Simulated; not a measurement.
Run report: SrHfO₃, single-point calculation

System: SrHfO₃ (I4/mcm, 40 atoms in the cell).
Method: DFT PBEsol, scalar-relativistic, plane waves, PAW, no spin polarisation.

The structure derives from a Materials Project entry. It belongs to a series of runs on one base structure; here: the perfect crystal in a cell of 40 atoms.

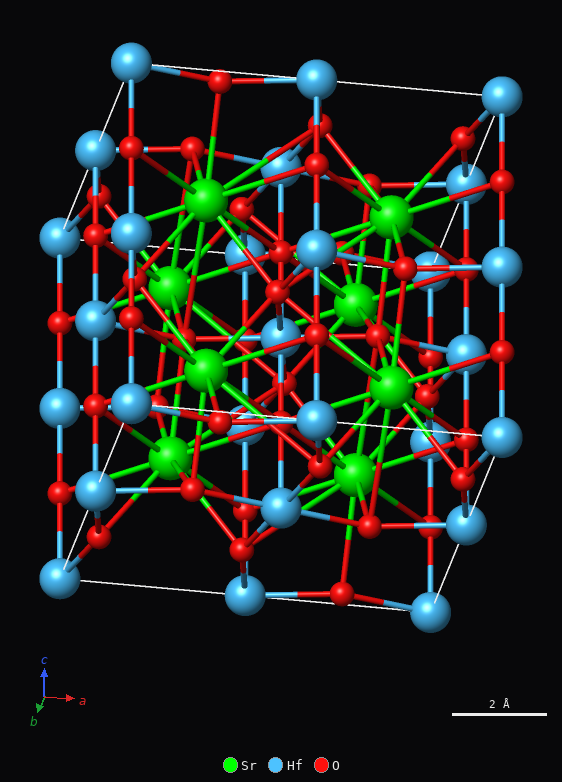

Figure 1. The structure as given in the input (ball-and-stick view of the cell of the calculation, seen at an oblique angle). An atom can appear more than once, as a periodic image.

**Input file**
```yaml
crystal:
  lattice:
    - [5.7148343374, -5.7148343374, 0.0]
    - [-5.7148343374, -5.7148343374, 0.0]
    - [0.0, 0.0, -8.2708845261]
  atoms:
    - { symbol: Sr, position: [0.25, 0.25, 0.25] }
    - { symbol: Sr, position: [0.75, 0.25, 0.75] }
    - { symbol: Sr, position: [0.75, 0.75, 0.25] }
    - { symbol: Sr, position: [0.25, 0.75, 0.75] }
    - { symbol: Sr, position: [0.75, 0.25, 0.25] }
    - { symbol: Sr, position: [0.25, 0.25, 0.75] }
    - { symbol: Sr, position: [0.25, 0.75, 0.25] }
    - { symbol: Sr, position: [0.75, 0.75, 0.75] }
    - { symbol: Hf, position: [0.0, 0.0, 0.5] }
    - { symbol: Hf, position: [0.5, 0.0, 0.0] }
    - { symbol: Hf, position: [0.5, 0.5, 0.5] }
    - { symbol: Hf, position: [0.0, 0.5, 0.0] }
    - { symbol: Hf, position: [0.0, 0.0, 0.0] }
    - { symbol: Hf, position: [0.5, 0.0, 0.5] }
    - { symbol: Hf, position: [0.5, 0.5, 0.0] }
    - { symbol: Hf, position: [0.0, 0.5, 0.5] }
    - { symbol: O, position: [0.75, 0.0573985703, 0.5] }
    - { symbol: O, position: [0.25, 0.0573985703, 0.0] }
    - { symbol: O, position: [0.25, 0.5573985703, 0.5] }
    - { symbol: O, position: [0.75, 0.5573985703, 0.0] }
    - { symbol: O, position: [0.0573985703, 0.25, 0.5] }
    - { symbol: O, position: [0.5573985703, 0.25, 0.0] }
    - { symbol: O, position: [0.5573985703, 0.75, 0.5] }
    - { symbol: O, position: [0.0573985703, 0.75, 0.0] }
    - { symbol: O, position: [0.9426014297, 0.25, 1.0] }
    - { symbol: O, position: [0.4426014297, 0.25, 0.5] }
    - { symbol: O, position: [0.4426014297, 0.75, 1.0] }
    - { symbol: O, position: [0.9426014297, 0.75, 0.5] }
    - { symbol: O, position: [0.25, 0.4426014297, 0.0] }
    - { symbol: O, position: [0.75, 0.4426014297, 0.5] }
    - { symbol: O, position: [0.75, 0.9426014297, 0.0] }
    - { symbol: O, position: [0.25, 0.9426014297, 0.5] }
    - { symbol: O, position: [0.0, 0.0, 0.25] }
    - { symbol: O, position: [0.5, 0.0, 0.75] }
    - { symbol: O, position: [0.5, 0.5, 0.25] }
    - { symbol: O, position: [0.0, 0.5, 0.75] }
    - { symbol: O, position: [0.0, 0.0, 0.75] }
    - { symbol: O, position: [0.5, 0.0, 0.25] }
    - { symbol: O, position: [0.5, 0.5, 0.75] }
    - { symbol: O, position: [0.0, 0.5, 0.25] }
basis:
  ecutwfc: 420
  xc_grid: 2
kpoints:
  mp_grid: { grid: [2, 2, 2], shift: [0.5, 0.5, 0.5] }
hamiltonian:
  xc: pbesol
scf:
  occupations: { method: gaussian, width: 0.02 }
output:
  forces: true
  stress: true
  eigenvalues: true
```

Run on 8 threads of Arm Neoverse V1, 24 GiB of memory available, shared host.

Run as:
```bash
dft run input.yaml --threads 8 --pin off --max-ram 16384MiB --backend cpu --events-out ev --progress --plain --runs-dir out
```

**Log**
```
Engine: dft, aarch64-unknown-linux-gnu
Pseudopotentials: kind: paw
Pseudopotential: Sr, paw, valence charge 10, recommended cutoff 420 eV (normal), Sr.paw
Pseudopotential: Hf, paw, valence charge 26, recommended cutoff 420 eV (normal), Hf.paw
Pseudopotential: O, paw, valence charge 6, recommended cutoff 420 eV (normal), O.paw
Functional definition: PBEsol
  exchange = pbesol_x
  correlation = pbesol_c
Crystal: 40 atoms, lattice volume = 540.243 Å³
Basis set: ecut = 420 eV, 10587 PW (Γ), exchange–correlation on 120×120×120 points (8 copies of the dense FFT grid, shifted against one another)
Bands: 260, of which v1, the nominal top of the filled ones, is band 216 counted from 1 (215 counted from 0)
Symmetry: 64 space group operations
Space group: I4/mcm (ITA 140), of the structure as read, at distance tolerance 8.1e-5 Å
k-points: 1 of 8
Non-local potential: Sr, projectors of the file, l = 0: 3, l = 1: 2, l = 2: 2
Non-local potential: Hf, projectors of the file, l = 0: 3, l = 1: 2, l = 2: 2, l = 3: 3
Non-local potential: O, projectors of the file, l = 0: 2, l = 1: 2, l = 2: 1
PAW form: soft (Blöchl's): semilocal exchange-correlation on the pseudo side does not see the compensation charge
PAW frozen core: Sr, regenerated for the run's functional, and the local potential with it (the file was generated under x = pbe(κ = 0.804, μ = 0.2195149727645171), c = pbe(β = 0.06672455060314922))
PAW frozen core: Hf, regenerated for the run's functional, and the local potential with it (the file was generated under x = pbe(κ = 0.804, μ = 0.2195149727645171), c = pbe(β = 0.06672455060314922))
PAW frozen core: O, regenerated for the run's functional, and the local potential with it (the file was generated under x = pbe(κ = 0.804, μ = 0.2195149727645171), c = pbe(β = 0.06672455060314922))
PAW one-centre angular grid: Sr, 110 points (default); XC on 64 Gauss nodes
PAW one-centre angular grid: Hf, 590 points (default); XC on 64 Gauss nodes
PAW one-centre angular grid: O, 110 points (default); XC on 64 Gauss nodes
Initial density: superposition of atomic densities (neutral atoms: chi_scale 0, normalization atom), corrected by the library's trained network
Initial wavefunctions: pseudopotential atomic-orbital guess
Functional: x = pbesol(κ = 0.804, μ = 0.12345679012345678), c = pbesol(β = 0.046)
SCF iter   1: F=—  HF=-166257.769157 eV  |F-HF|=—  |Δ(HF+E_count)|=         —  Δρ=1.71e-2  dr2=1.35e0  ethr=1.77e-3  ⟨swp⟩=7.0  Hψ=1076  notcnv=0  defer=23
preconditioner: auto → Resta (q_TF=auto, 2.628 Å⁻¹)  ε∞=4.4  [insulator: Δε(μ)=4.569 eV  Ē_g=17.763 eV  σ=0.020 eV  W_gap=1.00  n_scr=170 (ndim 8)  ℏωp=32.6 eV  f_vac=0.013  D(μ)=0.00/eV (n_scr^D=0)  ε∞_Penn≈4.4]
SCF iter   2: F=—  HF=-166257.461896 eV  |F-HF|=—  |Δ(HF+E_count)|=   3.07e-1  Δρ=3.67e-3  dr2=3.36e-2  ethr=3.12e-4  ⟨swp⟩=4.0  Hψ=647  notcnv=0  defer=38
SCF iter   3: F=—  HF=-166257.454891 eV  |F-HF|=—  |Δ(HF+E_count)|=   7.01e-3  Δρ=1.23e-3  dr2=4.94e-3  ethr=7.78e-6  ⟨swp⟩=2.0  Hψ=404  notcnv=0  defer=28
automatic band count: iteration 3 solves 250 bands in place of 260: the levels show a gap, and the empty bands left out lie too high to hold charge; the band table lists the bands solved (type scf.n_extra_bands for more)
SCF iter   4: F=—  HF=-166257.455454 eV  |F-HF|=—  |Δ(HF+E_count)|=   5.64e-4  Δρ=4.82e-4  dr2=9.02e-4  ethr=1.14e-6  ⟨swp⟩=2.0  Hψ=366  notcnv=0  defer=28
SCF iter   5: F=—  HF=-166257.455141 eV  |F-HF|=—  |Δ(HF+E_count)|=   3.13e-4  Δρ=9.53e-5  dr2=4.18e-5  ethr=2.09e-7  ⟨swp⟩=3.0  Hψ=396  notcnv=0  defer=28
SCF iter   6: F=—  HF=-166257.455719 eV  |F-HF|=—  |Δ(HF+E_count)|=   5.78e-4  Δρ=2.57e-5  dr2=4.88e-6  ethr=9.67e-9  ⟨swp⟩=2.0  Hψ=438  notcnv=0  defer=28
SCF iter   7: F=—  HF=-166257.455719 eV  |F-HF|=—  |Δ(HF+E_count)|=   1.56e-7  Δρ=1.44e-5  dr2=1.04e-6  ethr=1.13e-9  ⟨swp⟩=2.0  Hψ=422  notcnv=0  defer=28
SCF iter   8: F=—  HF=-166257.455719 eV  |F-HF|=—  |Δ(HF+E_count)|=   5.80e-8  Δρ=9.26e-6  dr2=3.74e-7  ethr=2.42e-10  ⟨swp⟩=2.0  Hψ=398  notcnv=0  defer=28
SCF iter   9: F=-166257.455718 eV  HF=-166257.455718 eV  |F-HF|=3.53e-8  |Δ(HF+E_count)|=   3.98e-8  Δρ=3.46e-6  dr2=6.02e-8  ethr=2.31e-11  ⟨swp⟩=9.0  Hψ=1149  notcnv=0
SCF 1 converged in 9 iterations: F = -166257.455718 eV  dr2 = 6.02e-8
  greatest PAW one-centre occupation: 0.999 electrons in one spin orbital (limit 2), on the Hf atom at site 15 (counted from 0), in its partial waves of l = 0
```

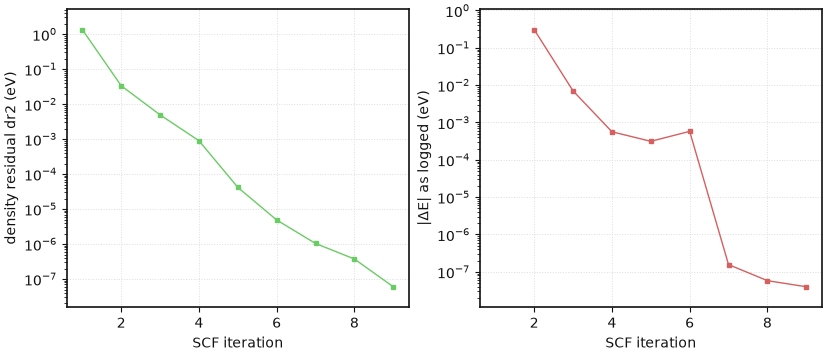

Figure 2. Convergence of the self-consistent field: density residual dr2 and size of the energy change against the SCF iteration. The residual falls at every step.

```
SCF converged after 9 iterations
Free energy (F): -166257.455718 eV
Harris-Foulkes:  -166257.455718 eV  (|F-HF|=3.53e-8)
Internal energy: -166257.455718 eV  (E = F + TS)
E sigma→0 (E₀):  -166257.455718 eV
Fermi energy:    13.221231 eV
--- Per-component energies (eV) ---
  E_band       = -851.359574
  E_kinetic    = 9551.151445
  E_local      = -64323.752868  (includes V_loc(G=0)·N_el)
  E_nonlocal   = -7108.306054
  E_hartree    = 28277.132238
  E_xc         = -5520.751826
  E_vxc        = -5686.854028  (∫ρ·V_xc dr)
  E_paw        = -79275.468656  (= ΣΔE_a)
  E_vpaw       = 10162.065282  (= ΣTr[D̂ρ^β])
  E_aug_tail   = 0.059118  (compensation charges beyond the density's cutoff)
  E_ewald      = -47869.449536
  E_core_change = 11.930422  (= ΣΔE_core)
  E_smearing   = -0.000000  (= −TS)
  E_closure    = 0.000000  (closes the sum)
  Σ components = -166257.455718   (vs F -166257.455718, Δ=0.00e0)
--- Forces (eV/Å), atoms counted from 1 ---
  atom   1  Sr     0.00000000    -0.00000000    -0.00000000
  atom   2  Sr     0.00000000    -0.00000000    -0.00000000
  atom   3  Sr    -0.00000000    -0.00000000    -0.00000000
  atom   4  Sr     0.00000000     0.00000000    -0.00000000
  atom   5  Sr    -0.00000000     0.00000000     0.00000000
  atom   6  Sr     0.00000000    -0.00000000     0.00000000
  atom   7  Sr    -0.00000000     0.00000000     0.00000000
  atom   8  Sr     0.00000000     0.00000000     0.00000000
  atom   9  Hf     0.00000000     0.00000000    -0.00000000
  atom  10  Hf    -0.00000000     0.00000000     0.00000000
  atom  11  Hf     0.00000000    -0.00000000    -0.00000000
  atom  12  Hf     0.00000000    -0.00000000    -0.00000000
  atom  13  Hf    -0.00000000    -0.00000000    -0.00000000
  atom  14  Hf    -0.00000000    -0.00000000    -0.00000000
  atom  15  Hf    -0.00000000    -0.00000000     0.00000000
  atom  16  Hf    -0.00000000    -0.00000000    -0.00000000
  atom  17  O      0.00143197     0.00143197    -0.00000000
  atom  18  O      0.00143197     0.00143197     0.00000000
  atom  19  O      0.00143197     0.00143197     0.00000000
  atom  20  O      0.00143197     0.00143197     0.00000000
  atom  21  O     -0.00143197     0.00143197     0.00000000
  atom  22  O     -0.00143197     0.00143197     0.00000000
  atom  23  O     -0.00143197     0.00143197     0.00000000
  atom  24  O     -0.00143197     0.00143197     0.00000000
  atom  25  O      0.00143197    -0.00143197     0.00000000
  atom  26  O      0.00143197    -0.00143197     0.00000000
  atom  27  O      0.00143197    -0.00143197    -0.00000000
  atom  28  O      0.00143197    -0.00143197     0.00000000
  atom  29  O     -0.00143197    -0.00143197     0.00000000
  atom  30  O     -0.00143197    -0.00143197    -0.00000000
  atom  31  O     -0.00143197    -0.00143197     0.00000000
  atom  32  O     -0.00143197    -0.00143197     0.00000000
  atom  33  O      0.00000000     0.00000000     0.00000000
  atom  34  O     -0.00000000    -0.00000000    -0.00000000
  atom  35  O     -0.00000000    -0.00000000    -0.00000000
  atom  36  O      0.00000000     0.00000000    -0.00000000
  atom  37  O      0.00000000    -0.00000000     0.00000000
  atom  38  O      0.00000000     0.00000000    -0.00000000
  atom  39  O      0.00000000     0.00000000    -0.00000000
  atom  40  O     -0.00000000    -0.00000000    -0.00000000
  max |Σ_I F_I| component: 2.31e-18 eV/Å
--- Stress (GPa, compression-positive) ---
       -0.061144      -0.000000       0.000000
        0.000000      -0.061144       0.000000
        0.000000       0.000000      -0.022172
  P = ⅓ Tr σ = -0.0482 GPa (-0.482 kbar)
--- Band table (eV) ---
  k-point 0: bands = ["-48.5343", "-48.5339", "-48.5336", "-48.5336", "-48.5332", "-48.5332", "-48.5329", "-48.5325", "-21.3452", "-21.3367", "-21.3366", "-21.3366", "-21.3262", "-21.3261", "-21.3261", "-21.3169", "-17.5210", "-17.5206", "-17.5206", "-17.5163", "-17.4928", "-17.4928", "-17.4917", "-17.4917", "-17.4916", "-17.4905", "-17.4879", "-17.4871", "-17.4191", "-17.4156", "-17.4156", "-17.4116", "-17.3824", "-17.3813", "-17.3794", "-17.3786", "-17.3783", "-17.3783", "-17.3748", "-17.3748",
      "-5.7920", "-5.7020", "-5.7020", "-5.6553", "-5.3509", "-5.3440", "-5.3440", "-5.2758", "-5.0251", "-4.9949", "-4.9949", "-4.9665", "-4.8391", "-4.8391", "-4.7554", "-4.7279", "-4.7038", "-4.7038", "-4.6265", "-4.5812", "-4.5670", "-4.5670", "-4.5063", "-4.5058", "-3.5493", "-3.4444", "-3.4408", "-3.4148", "-3.4148", "-3.3321", "-3.3203", "-3.3203", "-3.2569", "-3.2307", "-3.2029", "-3.1899", "-3.1899", "-3.1287", "-3.1132", "-3.1132",
      "-3.1079", "-3.0420", "-3.0225", "-3.0225", "-2.9207", "-2.7368", "-2.7168", "-2.7168", "1.6026", "1.6064", "1.6064", "1.6102", "1.6108", "1.6127", "1.6128", "1.6128", "1.6141", "1.6154", "1.6186", "1.6186", "1.6338", "1.6343", "1.6343", "1.6344", "1.6355", "1.6355", "1.6358", "1.6358", "1.6359", "1.6360", "1.6360", "1.6361", "1.6365", "1.6373", "1.6399", "1.6402", "1.6414", "1.6414", "1.6420", "1.6420",
      "1.6431", "1.6431", "1.6454", "1.6456", "1.6459", "1.6459", "1.6491", "1.6492", "1.6494", "1.6494", "1.6513", "1.6513", "1.6838", "1.6870", "1.6870", "1.6936", "1.6936", "1.6964", "1.6978", "1.7005", "1.7005", "1.7015", "1.7030", "1.7031", "7.1535", "7.1535", "7.1719", "7.3074", "7.3303", "7.3852", "7.3852", "7.4195", "7.4195", "7.5372", "7.6121", "7.6121", "7.6567", "7.6865", "7.6930", "7.7561",
      "7.9624", "7.9814", "8.2324", "8.3452", "8.3452", "8.4487", "8.5295", "8.5295", "8.6271", "8.6293", "8.6669", "8.6669", "8.7826", "8.8437", "8.8437", "8.9057", "8.9057", "8.9201", "9.0628", "9.0844", "9.0844", "9.0985", "9.1016", "9.5094", "9.5283", "9.6065", "9.6067", "9.6067", "9.8081", "9.8090", "9.8090", "9.9852", "9.9852", "10.0546", "10.1085", "10.1088", "10.1281", "10.1281", "10.2208", "10.2331",
      "10.2406", "10.2464", "10.2464", "10.3084", "10.3084", "10.3981", "10.4804", "10.4804", "10.6443", "10.6695", "10.6843", "10.7301", "10.7818", "10.7818", "10.8125", "10.8210", "15.6215", "15.6543", "15.9268", "15.9268", "16.0201", "16.2769", "16.6591", "16.6955", "16.8065", "16.8326", "16.9025", "16.9025", "17.0628", "17.0628", "17.1720", "17.1720", "17.3362", "17.3362", "17.5033", "17.5738", "17.6709", "17.6814", "17.7736", "17.8370",
      "17.8370", "17.8438", "17.8505", "17.8692", "18.1629", "18.1629", "18.4560", "18.4921", "18.4921", "18.5837"]
```

**Key numbers**

```csv
quantity,value
outcome,converged
space group (tolerance 0.01 Å),I4/mcm (140)
electrons treated,432
free energy,−166257.4557 eV
Fermi energy,13.221 eV
gap on the k-point mesh,4.80 eV
pressure,−0.05 GPa
largest force (length of the vector),0.002 eV/Å
wall time,2.8 s (CPU time 17 s)
peak memory,1 GiB
```

Spin–orbit coupling is left out, which matters for Hf.
